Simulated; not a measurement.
# TiSeS (model structure) sheet: optical absorption

Aim: how much light one layer of TiSeS (model structure) absorbs, and at which energies. The structure is a model built here, which may or may not match a known phase.

Method: DFT, PBE, plane-wave PAW, default files, scalar-relativistic, independent-particle optical response without local fields.

## (1) Starting point

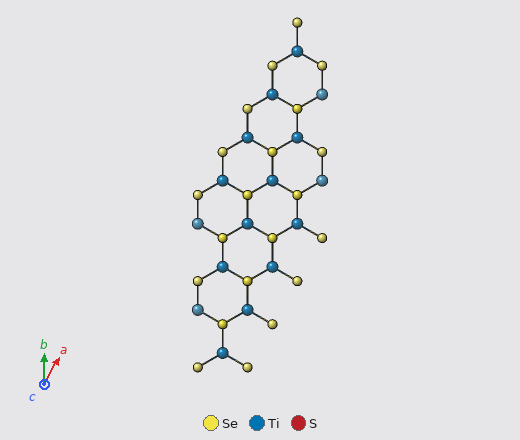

Start, viewed from above; selenium yellow, titanium blue, sulfur red. 3×2×1 cells are drawn. S lies hidden behind other atoms in this view. Some periodic images of atoms are drawn too.

The cell holds 3 atoms: 1 Se, 1 Ti and 1 S. Its edges and angles: a = 3.470 Å, b = 6.011 Å, c = 30.041 Å, α = 90.0°, β = 90.0°, γ = 30.0°. The S of the upper face replaced by Se in a single layer of TiS2. Vacuum lies along c. The height across the vacuum is the one that the program set for its solve, not the one typed.

Coordinates:

```cif
data_structure
_symmetry_space_group_name_H-M 'P 1'
_symmetry_Int_Tables_number 1
_cell_length_a 3.4703
_cell_length_b 6.0108
_cell_length_c 30.0408
_cell_angle_alpha 90.000
_cell_angle_beta 90.000
_cell_angle_gamma 30.000
_cell_volume 313.31
loop_
_atom_site_label
_atom_site_type_symbol
_atom_site_fract_x
_atom_site_fract_y
_atom_site_fract_z
_atom_site_occupancy
Se1 Se 0.00000 0.33333 0.36835 1
Ti2 Ti 0.00000 0.00000 0.31641 1
S3 S 0.00000 0.33333 0.26448 1
```

## (2) Relaxation

Spectra hang on bond lengths, so the cell is first brought to its minimum.

This step: DFT, PBE, plane-wave PAW, default files, scalar-relativistic, relaxation.

The input, input.yaml:

```yaml
crystal:
  lattice:
    - [3.47031445, 0.0, 0.0]
    - [5.20547166, 3.00538046, 0.0]
    - [0.0, 0.0, 19.01053585]
  atoms:
    - { symbol: Se, position: [0.0, 0.33333333, 0.58206975] }
    - { symbol: Ti, position: [0.0, 0.0, 0.5] }
    - { symbol: S, position: [0.0, 0.33333333, 0.41793025] }
  periodic: [true, true, false]
kpoints:
  mp_grid: { grid: [15, 15, 1] }
scf:
  occupations: { method: fermi_dirac, width: 0.05 }
hamiltonian:
  xc: pbe
  pseudopotentials: { kind: paw }
output:
  forces: true
  stress: true
relax:
  f_tol: 0.02
  max_steps: 50
  cell: {}
```

On the command line:

```
dft run input.yaml --threads 4 --pin off --max-ram 8192MiB --backend cpu --events-out ev --progress --plain --runs-dir out
```

Numbers of over 12 decimals in the logs are rounded to 6 here.

Log:

```text
Warning: crystal.periodic: the lattice vector that does not repeat stood 0.000° off the slab's normal, 19.011 Å along it as the deck builds it. The run solves the slab on a vector along the normal, 30.041 Å long, with every atom where it was (on the deck's vector they left 15.89 Å outside them, and the widest stretch free of ions among them is 1.56 Å). A fractional position that the run reports is one of the run's ce [...]
Warning: the atoms were moved onto the symmetric positions of the space group found under crystal.symmetry.tolerance 1.0e-5 (fractional; no operation is sought that the atoms, as they stand in a round, miss by more than twice it, and no atom is moved by as much as it), and the run uses the moved positions. Before a round's move an operation carried an atom to 2.31e-8 Å from where it should land, the largest such dist [...]
crystal.periodic: the lattice vector that does not repeat stood 0.000° off the slab's normal, 19.011 Å along it as the deck builds it. The run solves the slab on a vector along the normal, 30.041 Å long, with every atom where it was (on the deck's vector they left 15.89 Å outside them, and the widest stretch free of ions among them is 1.56 Å). A fractional position that the run reports is one of the run's cell, which [...]
Engine: dft, x86_64-unknown-linux-gnu
Pseudopotentials: kind: paw
Pseudopotential: Se, paw, valence charge 16, recommended cutoff 420 eV (normal), Se.paw
Pseudopotential: Ti, paw, valence charge 12, recommended cutoff 420 eV (normal), Ti.paw
Pseudopotential: S, paw, valence charge 6, recommended cutoff 420 eV (normal), S.paw
Functional definition: PBE
  parameter kappa = 0.804
  parameter beta = 0.066725
  exchange = pbe_x(kappa = kappa, mu = beta*pi^2/3)
  correlation = pbe_c(beta = beta)
Crystal: 3 atoms, lattice volume = 313.314 Å³
Basis set: ecut = 420 eV, 6095 PW (Γ), exchange–correlation on 48×90×432 points (8 copies of the dense FFT grid, shifted against one another)
Bands: 21, of which v1, the nominal top of the filled ones, is band 17 counted from 1 (16 counted from 0)
Symmetry: 6 space group operations
Space group: P3m1 (ITA 156), of the structure as read, at distance tolerance 6.8e-5 Å
k-points: 27 of 225 (time reversal used)
Non-local potential: Se, projectors of the file, l = 0: 2, l = 1: 2, l = 2: 3, l = 3: 1
Non-local potential: Ti, projectors of the file, l = 0: 3, l = 1: 2, l = 2: 3, l = 3: 1
Non-local potential: S, projectors of the file, l = 0: 2, l = 1: 2, l = 2: 2
PAW form: soft (Blöchl's): semilocal exchange-correlation on the pseudo side does not see the compensation charge
PAW one-centre angular grid: Se, 590 points (default); XC on 64 Gauss nodes
PAW one-centre angular grid: Ti, 590 points (default); XC on 64 Gauss nodes
PAW one-centre angular grid: S, 110 points (default); XC on 64 Gauss nodes
Initial density: superposition of atomic densities (neutral atoms: chi_scale 0, normalization atom), corrected by the library's trained network
Initial wavefunctions: pseudopotential atomic-orbital guess
Functional: x = pbe(κ = 0.804, μ = 0.219515), c = pbe(β = 0.066725)
SCF iter   1: F=—  HF=-8873.933878 eV  |F-HF|=—  |Δ(HF+E_count)|=         —  Δρ=3.11e-3  dr2=1.14e-1  ethr=1.77e-3  ⟨swp⟩=12.5  Hψ=3910  notcnv=0
preconditioner: auto → Resta (q_TF=auto, 1.884 Å⁻¹)  ε∞=2.6  [insulator: Δε(μ)=0.742 eV  Ē_g=6.671 eV  σ=0.050 eV  W_gap=1.00  n_scr=18 (ndim 8)  ℏωp=8.4 eV  f_vac=0.771  D(μ)=0.01/eV (n_scr^D=0)  ε∞_Penn≈2.6  vacuum switching on, ρ_ref=3.2e-3 e/Å³]
SCF iter   2: F=—  HF=-8873.950331 eV  |F-HF|=—  |Δ(HF+E_count)|=   1.65e-2  Δρ=4.15e-3  dr2=3.11e-1  ethr=3.35e-4  ⟨swp⟩=3.5  Hψ=1190  notcnv=0  recentre
SCF iter   3: F=—  HF=-8873.927424 eV  |F-HF|=—  |Δ(HF+E_count)|=   2.29e-2  Δρ=1.85e-3  dr2=2.47e-2  ethr=3.35e-4  ⟨swp⟩=2.6  Hψ=863  notcnv=0
SCF iter   4: F=—  HF=-8873.927363 eV  |F-HF|=—  |Δ(HF+E_count)|=   6.06e-5  Δρ=5.69e-4  dr2=1.26e-3  ethr=7.25e-5  ⟨swp⟩=2.7  Hψ=883  notcnv=0
SCF iter   5: F=—  HF=-8873.927773 eV  |F-HF|=—  |Δ(HF+E_count)|=   4.10e-4  Δρ=2.10e-4  dr2=2.54e-4  ethr=3.69e-6  ⟨swp⟩=3.2  Hψ=1075  notcnv=0
SCF iter   6: F=—  HF=-8873.927820 eV  |F-HF|=—  |Δ(HF+E_count)|=   4.64e-5  Δρ=2.37e-4  dr2=4.05e-4  ethr=7.46e-7  ⟨swp⟩=3.1  Hψ=951  notcnv=0
SCF iter   7: F=—  HF=-8873.927785 eV  |F-HF|=—  |Δ(HF+E_count)|=   3.44e-5  Δρ=4.20e-5  dr2=1.05e-5  ethr=7.46e-7  ⟨swp⟩=2.3  Hψ=724  notcnv=0
SCF iter   8: F=—  HF=-8873.927899 eV  |F-HF|=—  |Δ(HF+E_count)|=   1.14e-4  Δρ=2.22e-5  dr2=2.21e-6  ethr=3.07e-8  ⟨swp⟩=3.7  Hψ=1257  notcnv=0
SCF iter   9: F=-8873.927899 eV  HF=-8873.927899 eV  |F-HF|=5.70e-8  |Δ(HF+E_count)|=   1.06e-7  Δρ=2.99e-6  dr2=4.58e-8  ethr=2.94e-10  ⟨swp⟩=5.9  Hψ=2883  notcnv=0
SCF 1 converged in 9 iterations: F = -8873.927899 eV  dr2 = 4.58e-8
  greatest PAW one-centre occupation: 1.000 electrons in one spin orbital (limit 2), on the Se atom at site 0 (counted from 0), in its partial waves of l = 2
relax step   1: F+E_penalty+E_count = -8873.92789921 eV  Δ(F+E_penalty+E_count) = +0.000e0 eV  max|allowed force component| = 1.798e0 eV/Å  Δτ_max = 0.0000 Å  P = -1.473 N/m  Ω = 313.314 Å³  fix = [c, alpha, beta]  reactions: c -0.000 N/m  (9 SCF iters, dr2 threshold 1.00e-7 eV, accepted)
Crystal: 3 atoms, lattice volume = 305.345 Å³
Basis set: ecut = 420 eV, 5945 PW (Γ), exchange–correlation on 48×90×432 points (8 copies of the dense FFT grid, shifted against one another)
Initial density: handed on by an earlier stage of this run
Initial wavefunctions: those handed on with the density
iter 1 solved again at ethr=5.69e-4 eV; its pass at ethr=3.10e-3 eV (dr2=1.93e-1 eV) is discarded
SCF iter   1: F=—  HF=-8874.091729 eV  |F-HF|=—  |Δ(HF+E_count)|=         —  Δρ=5.16e-3  dr2=1.93e-1  ethr=5.69e-4  ⟨swp⟩=2.1  Hψ=4938  notcnv=0  defer=1
preconditioner: auto → Resta (q_TF=auto, 1.892 Å⁻¹)  ε∞=2.6  [insulator: Δε(μ)=0.609 eV  Ē_g=6.760 eV  σ=0.050 eV  W_gap=0.99  n_scr=18 (ndim 8)  ℏωp=8.5 eV  f_vac=0.768  D(μ)=0.01/eV (n_scr^D=0)  ε∞_Penn≈2.6  vacuum switching on, ρ_ref=3.3e-3 e/Å³]
SCF iter   2: F=—  HF=-8874.107987 eV  |F-HF|=—  |Δ(HF+E_count)|=   1.63e-2  Δρ=4.98e-3  dr2=3.54e-1  ethr=5.69e-4  ⟨swp⟩=4.4  Hψ=1080  notcnv=0  defer=2
SCF iter   3: F=—  HF=-8874.075893 eV  |F-HF|=—  |Δ(HF+E_count)|=   3.21e-2  Δρ=2.35e-3  dr2=6.96e-3  ethr=5.69e-4  ⟨swp⟩=2.9  Hψ=1069  notcnv=0  defer=3
SCF iter   4: F=—  HF=-8874.078843 eV  |F-HF|=—  |Δ(HF+E_count)|=   2.95e-3  Δρ=1.83e-3  dr2=2.38e-2  ethr=2.05e-5  ⟨swp⟩=3.2  Hψ=1244  notcnv=0  defer=1
SCF iter   5: F=—  HF=-8874.076732 eV  |F-HF|=—  |Δ(HF+E_count)|=   2.11e-3  Δρ=3.45e-4  dr2=1.85e-4  ethr=2.05e-5  ⟨swp⟩=2.6  Hψ=848  notcnv=0  defer=2
SCF iter   6: F=—  HF=-8874.076892 eV  |F-HF|=—  |Δ(HF+E_count)|=   1.61e-4  Δρ=1.51e-4  dr2=1.02e-4  ethr=5.45e-7  ⟨swp⟩=3.0  Hψ=1161  notcnv=0
SCF iter   7: F=—  HF=-8874.076886 eV  |F-HF|=—  |Δ(HF+E_count)|=   6.06e-6  Δρ=3.77e-5  dr2=6.08e-6  ethr=2.99e-7  ⟨swp⟩=3.4  Hψ=1055  notcnv=0
SCF iter   8: F=-8874.076886 eV  HF=-8874.076886 eV  |F-HF|=3.58e-8  |Δ(HF+E_count)|=   4.69e-7  Δρ=7.38e-6  dr2=1.98e-7  ethr=8.82e-10  ⟨swp⟩=5.7  Hψ=3042  notcnv=0
SCF 2 converged in 8 iterations: F = -8874.076886 eV  dr2 = 1.98e-7
relax step   2: F+E_penalty+E_count = -8874.07688594 eV  Δ(F+E_penalty+E_count) = -1.490e-1 eV  max|allowed force component| = 2.179e-1 eV/Å  Δτ_max = 0.0925 Å  P = -0.453 N/m  Ω = 305.345 Å³  energy of the carried Pulay correction = +1.022e-4 eV  fix = [c, alpha, beta]  reactions: c -0.000 N/m  (8 SCF iters, dr2 threshold 3.00e-7 eV, accepted)
Crystal: 3 atoms, lattice volume = 305.519 Å³
iter 1 solved again at ethr=5.50e-5 eV; its pass at ethr=3.10e-3 eV (dr2=1.87e-2 eV) is discarded
SCF iter   1: F=—  HF=-8874.078380 eV  |F-HF|=—  |Δ(HF+E_count)|=         —  Δρ=1.54e-3  dr2=1.95e-2  ethr=5.50e-5  ⟨swp⟩=2.5  Hψ=4005  notcnv=0
preconditioner: auto → Resta (q_TF=auto, 1.892 Å⁻¹)  ε∞=2.5  [insulator: Δε(μ)=0.618 eV  Ē_g=6.842 eV  σ=0.050 eV  W_gap=1.00  n_scr=18 (ndim 8)  ℏωp=8.5 eV  f_vac=0.771  D(μ)=0.01/eV (n_scr^D=0)  ε∞_Penn≈2.5  vacuum switching on, ρ_ref=3.4e-3 e/Å³]
SCF iter   2: F=—  HF=-8874.081500 eV  |F-HF|=—  |Δ(HF+E_count)|=   3.12e-3  Δρ=2.61e-3  dr2=4.65e-2  ethr=5.50e-5  ⟨swp⟩=3.3  Hψ=1072  notcnv=0  defer=1  recentre
SCF iter   3: F=—  HF=-8874.076339 eV  |F-HF|=—  |Δ(HF+E_count)|=   5.16e-3  Δρ=4.80e-4  dr2=1.04e-3  ethr=5.50e-5  ⟨swp⟩=3.0  Hψ=947  notcnv=0
SCF iter   4: F=—  HF=-8874.076291 eV  |F-HF|=—  |Δ(HF+E_count)|=   4.85e-5  Δρ=3.18e-4  dr2=1.80e-3  ethr=3.06e-6  ⟨swp⟩=3.1  Hψ=994  notcnv=0  defer=1
SCF iter   5: F=—  HF=-8874.076155 eV  |F-HF|=—  |Δ(HF+E_count)|=   1.35e-4  Δρ=6.10e-5  dr2=1.55e-5  ethr=3.06e-6  ⟨swp⟩=2.9  Hψ=808  notcnv=0
SCF iter   6: F=—  HF=-8874.076201 eV  |F-HF|=—  |Δ(HF+E_count)|=   4.58e-5  Δρ=2.33e-5  dr2=5.37e-6  ethr=4.56e-8  ⟨swp⟩=3.9  Hψ=1139  notcnv=0
SCF iter   7: F=—  HF=-8874.076201 eV  |F-HF|=—  |Δ(HF+E_count)|=   6.17e-7  Δρ=6.85e-6  dr2=3.05e-7  ethr=1.58e-8  ⟨swp⟩=2.7  Hψ=859  notcnv=0
SCF iter   8: F=-8874.076201 eV  HF=-8874.076201 eV  |F-HF|=3.58e-8  |Δ(HF+E_count)|=   7.11e-8  Δρ=1.69e-6  dr2=1.40e-8  ethr=8.82e-10  ⟨swp⟩=6.2  Hψ=2309  notcnv=0
SCF 3 converged in 8 iterations: F = -8874.076201 eV  dr2 = 1.40e-8
relax step   3: F+E_penalty+E_count = -8874.07620073 eV  Δ(F+E_penalty+E_count) = +6.852e-4 eV  max|allowed force component| = 2.372e-1 eV/Å  Δτ_max = 0.0327 Å  P = +0.089 N/m  Ω = 305.519 Å³  energy of the carried Pulay correction = +9.990e-5 eV  fix = [c, alpha, beta]  (8 SCF iters, dr2 threshold 3.00e-7 eV, rejected (line search))
[...]
relax step   4: F+E_penalty+E_count = -8874.07977721 eV  Δ(F+E_penalty+E_count) = -2.891e-3 eV  max|allowed force component| = 1.782e-2 eV/Å  Δτ_max = 0.0141 Å  P = -0.032 N/m  Ω = 304.417 Å³  energy of the carried Pulay correction = +1.142e-4 eV  fix = [c, alpha, beta]  reactions: c -0.000 N/m  (11 SCF iters, accepted)
Basis set: ecut = 420 eV, 5921 PW (Γ), exchange–correlation on 48×80×432 points (8 copies of the dense FFT grid, shifted against one another)
Initial wavefunctions: pseudopotential atomic-orbital guess (no wavefunctions were taken with the density)
iter 1 solved again at ethr=5.80e-7 eV; its pass at ethr=3.10e-3 eV (dr2=1.97e-4 eV) is discarded
SCF iter   1: F=—  HF=-8874.079732 eV  |F-HF|=—  |Δ(HF+E_count)|=         —  Δρ=9.58e-6  dr2=5.78e-8  ethr=5.80e-7  ⟨swp⟩=5.1  Hψ=6009  notcnv=0
eigensolver tolerance schedule: the retry pair's looser diagonalisation over-reported the residual by 3408.88 of it (diagonalisation noise at 1.76 of the residual, at the tolerance the schedule requests for it); recorded, not acted on — ethr = c·dr2/N_el stays at c = 1.0e-1
preconditioner: auto → Resta (q_TF=auto, 1.893 Å⁻¹)  ε∞=2.5  [insulator: Δε(μ)=0.570 eV  Ē_g=6.845 eV  σ=0.050 eV  W_gap=0.99  n_scr=18 (ndim 8)  ℏωp=8.5 eV  f_vac=0.769  D(μ)=0.01/eV (n_scr^D=0)  ε∞_Penn≈2.5  vacuum switching on, ρ_ref=3.4e-3 e/Å³]
SCF iter   2: F=—  HF=-8874.079655 eV  |F-HF|=—  |Δ(HF+E_count)|=   7.67e-5  Δρ=5.78e-6  dr2=1.38e-7  ethr=1.70e-10  ⟨swp⟩=4.9  Hψ=1803  notcnv=0
SCF iter   3: F=—  HF=-8874.079655 eV  |F-HF|=—  |Δ(HF+E_count)|=   2.76e-8  Δρ=5.71e-6  dr2=3.21e-7  ethr=1.70e-10  ⟨swp⟩=3.3  Hψ=1184  notcnv=0  recentre
SCF iter   4: F=—  HF=-8874.079655 eV  |F-HF|=—  |Δ(HF+E_count)|=   2.15e-8  Δρ=1.58e-6  dr2=1.65e-9  ethr=1.70e-10  ⟨swp⟩=2.4  Hψ=752  notcnv=0
SCF iter   5: F=—  HF=-8874.079655 eV  |F-HF|=—  |Δ(HF+E_count)|=   1.63e-9  Δρ=5.67e-7  dr2=1.56e-9  ethr=4.85e-12  ⟨swp⟩=4.0  Hψ=1356  notcnv=0
SCF iter   6: F=—  HF=-8874.079655 eV  |F-HF|=—  |Δ(HF+E_count)|=  7.64e-11  Δρ=2.48e-7  dr2=1.50e-10  ethr=4.59e-12  ⟨swp⟩=2.3  Hψ=707  notcnv=0
SCF iter   7: F=-8874.079655 eV  HF=-8874.079655 eV  |F-HF|=5.09e-11  |Δ(HF+E_count)|=  2.55e-11  Δρ=7.36e-8  dr2=1.33e-11  ethr=1.00e-12  ⟨swp⟩=8.2  Hψ=3634  notcnv=0
SCF 5 converged in 7 iterations: F = -8874.079655 eV  dr2 = 1.33e-11
relax step   5: F+E_penalty+E_count = -8874.07965497 eV  Δ(F+E_penalty+E_count) = +1.222e-4 eV  max|allowed force component| = 1.782e-2 eV/Å  Δτ_max = 0.0000 Å  P = -0.031 N/m  Ω = 304.417 Å³  fix = [c, alpha, beta]  reactions: c -0.000 N/m  stress off target by 3.11e-2 N/m on what of the cell is left free  SCF on the basis re-selected at this cell (its energy is not comparable with the rows above)  (7 SCF iters)
basis re-selected at this cell: Δ(F+E_penalty+E_count) = +1.222e-4 eV, ΔP = +0.001 N/m vs the last step (what re-selecting the basis moved, of the pressure what is left beyond the Pulay correction that the steps carried, after the strain that the cell walked since its last selection, with what the two solves' SCF thresholds leave and, on support functions, any second-order correction that the steps lacked; it is no measure of the basis error at this ecutwfc). The dense FFT grid was sized anew with the basis: this SCF ran on 24×40×216 points, the steps before it on 24×45×216, so part of this shift can come from that change (see relax.cell in the input reference). [rest of the remark cut]
SCF converged after 7 iterations
Free energy (F): -8874.079655 eV
Harris-Foulkes:  -8874.079655 eV  (|F-HF|=5.09e-11)
Internal energy: -8874.079377 eV  (E = F + TS)
E sigma→0 (E₀):  -8874.079516 eV
Entropy (-TS):   -0.000278 eV (-0.093 meV/atom)
Fermi energy:    -6.002865 eV
--- Per-component energies (eV) ---
  E_band       = -1061.232556
  E_kinetic    = 497.153444
  E_local      = -65754.391145  (includes V_loc(G=0)·N_el)
  E_nonlocal   = -560.302444
  E_hartree    = 32509.983206
  E_xc         = -299.233835
  E_vxc        = -308.077354  (∫ρ·V_xc dr)
  E_paw        = -3558.398134  (= ΣΔE_a)
  E_vpaw       = 44.419140  (= ΣTr[D̂ρ^β])
  E_aug_tail   = -0.000479  (compensation charges beyond the density's cutoff)
  E_ewald      = 28291.110011
  E_smearing   = -0.000278  (= −TS)
  E_closure    = -0.000000  (closes the sum)
  Σ components = -8874.079655   (vs F -8874.079655, Δ=0.00e0)
--- Forces (eV/Å), atoms counted from 1 ---
  atom   1  Se     0.00000000     0.00000000    -0.01455029
  atom   2  Ti     0.00000000     0.00000000     0.01781526
  atom   3  S      0.00000000     0.00000000    -0.00326476
  max |Σ_I F_I| component: 2.12e-7 eV/Å
--- 2D stress c σ (N/m, compression-positive) ---
       -0.031060      -0.000000      -0.000000
       -0.000000      -0.031060      -0.000000
       -0.000000      -0.000000      -0.000000
  P = ½ c Tr σ = -0.0311 N/m
--- Relaxed structure (4 steps of the walk, 3 accepted, 1 SCFs on fresh bases) ---
  F+E_penalty+E_count = -8874.07965497 eV   max|allowed force component| = 1.782e-2 eV/Å   (the final SCF, on the basis selected at the relaxed cell)
  cell:  # Å, volume = 304.4167 Å³
    - [3.420688, 8.53640932661605e-9, 0]
    - [5.131032, 2.962403, 0]
    - [0, 0, 30.040760]
  atoms:
    - { symbol: Se, position: [0, 0.333333, 0.369906] }
    - { symbol: Ti, position: [-2.5510167707060816e-18, 7.401486844322395e-17, 0.313181] }
    - { symbol: S, position: [0, 0.333333, 0.266151] }
```

Run time: 21 s. Hardware: 4 threads of Intel Xeon Platinum 8375C at 2.90GHz (Ice Lake), shared host; peak memory 0.78 GiB.

With the open boundary the program solves in a cell lengthened to 30.0 Å along the normal; volumes below are of that cell.

Relaxation path:

```csv
step,energy less that of the first step (eV),largest force component (eV/Å),volume (Å³)
1,0.0000,1.7975,313.31
2,-0.1490,0.2180,305.35
3,-0.1483,0.2372,305.52
4,-0.1519,0.0178,304.42
5*,-0.1518,0.0178,304.42
```

Relaxation steps marked * repeat the geometry before them on a plane-wave basis chosen anew for their cell, so energy and pressure can jump there. Relaxation step 3 was tried and not accepted.

The run keeps the 6 symmetry operations that it works with, so distortions that break them were not tested.

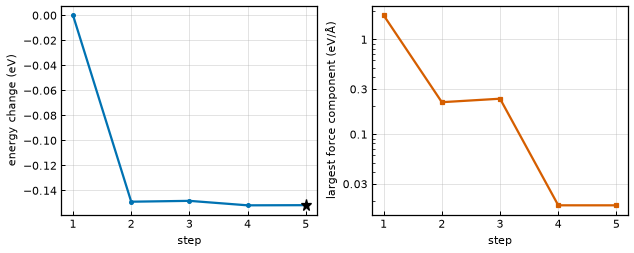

Energy and largest force along the relaxation. Stars mark steps on a basis chosen anew.

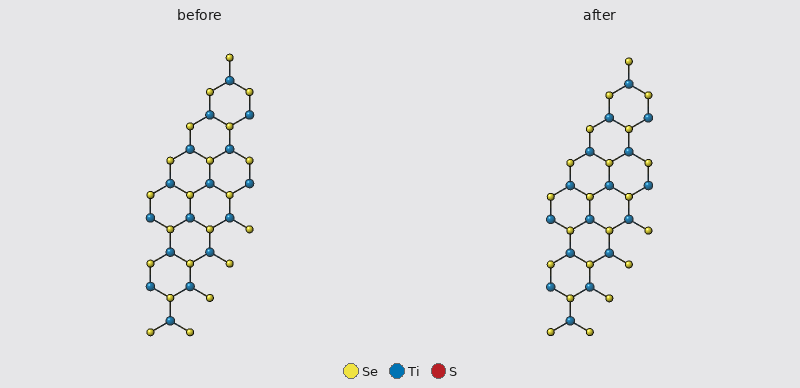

The structure before and after the relaxation, drawn at the same scale.

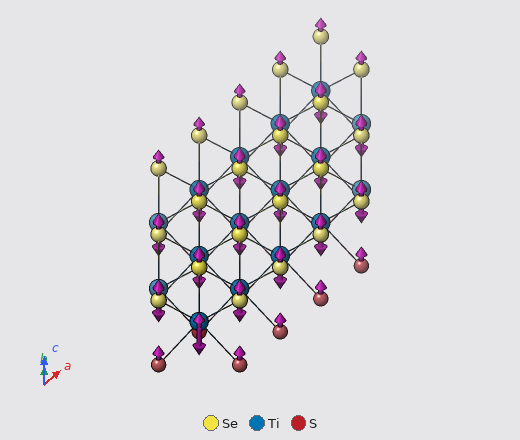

Displacements in the relaxation, exaggerated, measured against the changing cell; the longest in the cell stands for 0.10 Å. 3×2×1 cells are drawn. Some periodic images of atoms are drawn too.

```csv
cell as run,before,after,change
a (Å),3.470,3.421,-1.4 %
b (Å),6.011,5.925,-1.4 %
```

The atoms that moved most (Å, along periodic axes as changes of fractional coordinates times the final cell, across vacuum about the mean position):

```csv
atom,dx,dy,dz,length
Ti2,0.000,0.000,-0.097,0.097
S3,0.000,0.000,0.050,0.050
Se1,0.000,0.000,0.047,0.047
```

The relaxed structure:

```xyz
3
Lattice="3.4207 0.0000 0.0000 5.1310 2.9624 0.0000 0.0000 0.0000 30.0408" Properties=species:S:1:pos:R:3
Se    1.7103    0.9875   11.1123
Ti    0.0000    0.0000    9.4082
S     1.7103    0.9875    7.9954
```

The relaxation ends with a largest force component of 0.018 eV/Å.

(Part 1 of 2 ends here.)

[Logs are printed without paths, hosts, clocks, repeated set-up lines and the standing remarks that a program may print on its own settings, such as how far it seeks lower states.]

[Hosts, paths, dates, database ids (printed as entryN), source tags and the programs' standing remarks are cut or masked in the printed files.]
